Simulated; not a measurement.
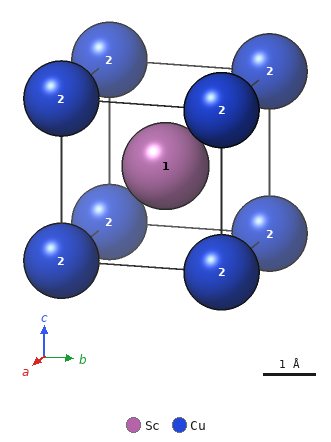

*The structure (spheres-only view of the cell of the calculation, seen slightly off an axis; atoms are numbered from 1 in the order of the input). An atom can appear more than once, as a periodic image.*

Single-point calculation of ScCu

System: ScCu (Pm-3m, 2 atoms in the cell).
Method: DFT LDA, scalar-relativistic, plane waves, PAW, no spin polarisation.

The structure derives from an entry of the Crystallography Open Database. Figures and captions count atoms from 1; the log counts them from 0 in places.

The input:
```yaml
crystal:
  lattice:
    - [3.256, 0.0, 0.0]
    - [0.0, 3.256, 0.0]
    - [0.0, 0.0, 3.256]
  atoms:
    - { symbol: Sc, position: [0.5, 0.5, 0.5] }
    - { symbol: Cu, position: [0.0, 0.0, 0.0] }
basis:
  ecutwfc: 420
kpoints:
  mp_grid: { grid: [6, 6, 6] }
hamiltonian:
  xc: lda
scf:
  occupations: { method: gaussian, width: 0.1 }
output:
  forces: true
  stress: true
  eigenvalues: true
```

Machine: 1 thread of Arm Neoverse V1, 24 GiB of memory available, shared host.

Command:
```bash
dft run input.yaml --threads 1 --pin off --max-ram 3072MiB --backend cpu --events-out ev --progress --plain --runs-dir out
```

Log:
```
Engine: dft, aarch64-unknown-linux-gnu
Pseudopotentials: kind: paw
Pseudopotential: Sc, paw, valence charge 11, recommended cutoff 420 eV (normal), Sc.paw
Pseudopotential: Cu, paw, valence charge 19, recommended cutoff 420 eV (normal), Cu.paw
Functional definition: SPW92
  exchange = slater_x
  correlation = pw_c
Crystal: 2 atoms, lattice volume = 34.519 Å³
Basis set: ecut = 420 eV, 691 PW (Γ)
Bands: 19, of which v1, the nominal top of the filled ones, is band 15 counted from 1 (14 counted from 0)
Symmetry: 48 space group operations
Space group: Pm-3m (ITA 221), of the structure as read, at distance tolerance 3.3e-5 Å
k-points: 20 of 216
Non-local potential: Sc, projectors of the file, l = 0: 3, l = 1: 2, l = 2: 3, l = 3: 1
Non-local potential: Cu, projectors of the file, l = 0: 3, l = 1: 2, l = 2: 3, l = 3: 1
PAW form: soft (Blöchl's): semilocal exchange-correlation on the pseudo side does not see the compensation charge
PAW frozen core: Sc, regenerated for the run's functional, and the local potential with it (the file was generated under x = pbe(κ = 0.804, μ = 0.2195149727645171), c = pbe(β = 0.06672455060314922))
PAW frozen core: Cu, regenerated for the run's functional, and the local potential with it (the file was generated under x = pbe(κ = 0.804, μ = 0.2195149727645171), c = pbe(β = 0.06672455060314922))
PAW one-centre angular grid: Sc, 590 points (default); XC on 64 Gauss nodes
PAW one-centre angular grid: Cu, 590 points (default); XC on 64 Gauss nodes
Initial density: superposition of atomic densities (neutral atoms: chi_scale 0, normalization atom), corrected by the library's trained network
Initial wavefunctions: pseudopotential atomic-orbital guess
Functional: x = slater, c = lda
SCF iter   1: F=—  HF=-8645.217800 eV  |F-HF|=—  |Δ(HF+E_count)|=         —  Δρ=1.19e-2  dr2=2.13e-2  ethr=1.77e-3  ⟨swp⟩=3.4  Hψ=1452  notcnv=0
preconditioner: auto → none  [insulator: Δε(μ)=0.244 eV  Ē_g=12.281 eV  σ=0.100 eV  W_gap=0.85  n_scr=6 (ndim 8)  ℏωp=28.3 eV  f_vac=0.000  D(μ)=0.80/eV (n_scr^D=6)  ε∞_Penn≈6.3]
SCF iter   2: F=—  HF=-8645.213018 eV  |F-HF|=—  |Δ(HF+E_count)|=   4.78e-3  Δρ=3.28e-3  dr2=2.70e-3  ethr=7.10e-5  ⟨swp⟩=2.8  Hψ=888  notcnv=0  defer=3
SCF iter   3: F=—  HF=-8645.212408 eV  |F-HF|=—  |Δ(HF+E_count)|=   6.10e-4  Δρ=1.42e-3  dr2=2.41e-4  ethr=9.00e-6  ⟨swp⟩=2.0  Hψ=507  notcnv=0  defer=3
SCF iter   4: F=—  HF=-8645.212458 eV  |F-HF|=—  |Δ(HF+E_count)|=   4.98e-5  Δρ=1.25e-4  dr2=3.42e-6  ethr=8.03e-7  ⟨swp⟩=1.0  Hψ=377  notcnv=0  defer=3
SCF iter   5: F=—  HF=-8645.212452 eV  |F-HF|=—  |Δ(HF+E_count)|=   6.37e-6  Δρ=1.38e-5  dr2=6.36e-8  ethr=1.14e-8  ⟨swp⟩=2.0  Hψ=588  notcnv=0  defer=3
SCF iter   6: F=-8645.212452 eV  HF=-8645.212452 eV  |F-HF|=1.18e-10  |Δ(HF+E_count)|=   9.93e-9  Δρ=1.46e-6  dr2=2.78e-10  ethr=2.12e-10  ⟨swp⟩=2.6  Hψ=1230  notcnv=0
SCF 1 converged in 6 iterations: F = -8645.212452 eV  dr2 = 2.78e-10
  greatest PAW one-centre occupation: 1.000 electrons in one spin orbital (limit 2), on the Cu atom at site 1 (counted from 0), in its partial waves of l = 0
```

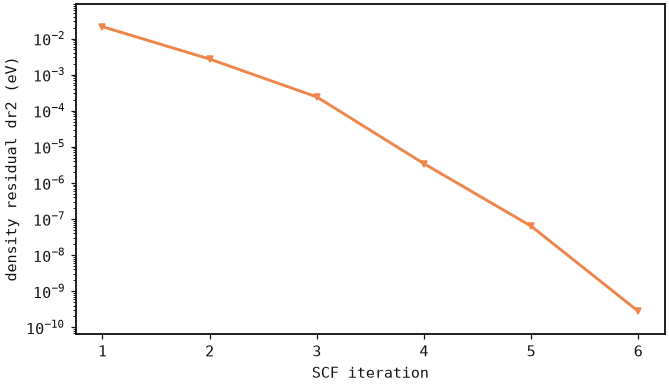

*Convergence of the self-consistent field: density residual dr2 against the SCF iteration.*

The residual falls at every step.

```
SCF converged after 6 iterations
Free energy (F): -8645.212452 eV
Harris-Foulkes:  -8645.212452 eV  (|F-HF|=1.18e-10)
Internal energy: -8645.208674 eV  (E = F + TS)
E sigma→0 (E₀):  -8645.210563 eV
Entropy (-TS):   -0.003777 eV (-1.889 meV/atom)
Fermi energy:    12.232003 eV
--- Per-component energies (eV) ---
  E_band       = -583.552809
  E_kinetic    = 560.921082
  E_local      = -5637.318928  (includes V_loc(G=0)·N_el)
  E_nonlocal   = 475.585331
  E_hartree    = 2412.285447
  E_xc         = -192.506510
  E_vxc        = -244.475838  (∫ρ·V_xc dr)
  E_paw        = -2499.646741  (= ΣΔE_a)
  E_vpaw       = -562.834253  (= ΣTr[D̂ρ^β])
  E_aug_tail   = 0.000179  (compensation charges beyond the density's cutoff)
  E_ewald      = -3765.283118
  E_core_change = 0.754583  (= ΣΔE_core)
  E_smearing   = -0.003777  (= −TS)
  E_closure    = -0.000000  (closes the sum)
  Σ components = -8645.212452   (vs F -8645.212452, Δ=0.00e0)
--- Forces (eV/Å), atoms counted from 1 ---
  atom   1  Sc     0.00000000    -0.00000000    -0.00000000
  atom   2  Cu    -0.00000000    -0.00000000     0.00000000
  max |Σ_I F_I| component: 5.26e-30 eV/Å
--- Stress (GPa, compression-positive) ---
       -7.424088      -0.000000       0.000000
       -0.000000      -7.424088       0.000000
       -0.000000       0.000000      -7.424088
  P = ⅓ Tr σ = -7.4241 GPa (-74.241 kbar)
--- Band table (eV; the first three rows and the last of 20) ---
  k-point 0: bands = ["-99.8314", "-57.6329", "-57.6329", "-57.6329", "-36.8781", "-15.6704", "-15.6704", "-15.6704", "5.2173", "8.4722", "8.4722", "9.3150", "9.3150", "9.3150", "12.8045", "12.8045", "15.4438", "15.4438", "15.4438"]
  k-point 1: bands = ["-99.8313", "-57.6335", "-57.6328", "-57.6328", "-36.8724", "-15.7314", "-15.6654", "-15.6654", "5.6637", "8.5676", "8.5885", "9.2864", "9.2864", "9.3399", "12.7208", "12.7516", "14.8252", "14.8252", "15.4205"]
  k-point 2: bands = ["-99.8313", "-57.6347", "-57.6328", "-57.6328", "-36.8610", "-15.8515", "-15.6555", "-15.6555", "6.8818", "8.7728", "8.8246", "9.2318", "9.2318", "9.3906", "11.6405", "12.6317", "13.9912", "13.9912", "15.3729"]
  k-point 19: bands = ["-99.8311", "-57.6350", "-57.6350", "-57.6350", "-36.8127", "-15.8469", "-15.8469", "-15.8469", "8.8529", "8.8529", "8.8529", "9.6746", "9.6746", "10.8563", "10.8563", "10.8563", "15.2496", "16.1479", "16.1479"]
```

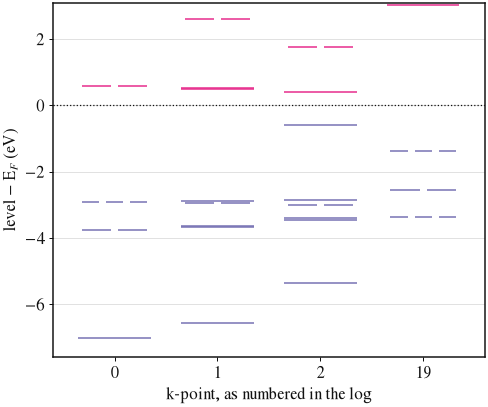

*Kohn–Sham levels near the Fermi level (dotted) at the few k-points that the log prints; levels within 0.02 eV of each other stand side by side.*

The system is metallic on the full mesh.

Summary:

```csv
quantity,value
outcome,converged
space group (tolerance 0.01 Å),Pm-3m (221)
electrons treated,30
free energy,−8645.2125 eV
Fermi energy,12.232 eV
gap on the k-point mesh,none (metallic)
pressure,−7.42 GPa
largest force (length of the vector),under 0.001 eV/Å
wall time,1.2 s
peak memory,0.28 GiB
```

Notes:

The cell is under a tension of 7.4 GPa at this level, so it is not at its equilibrium volume.
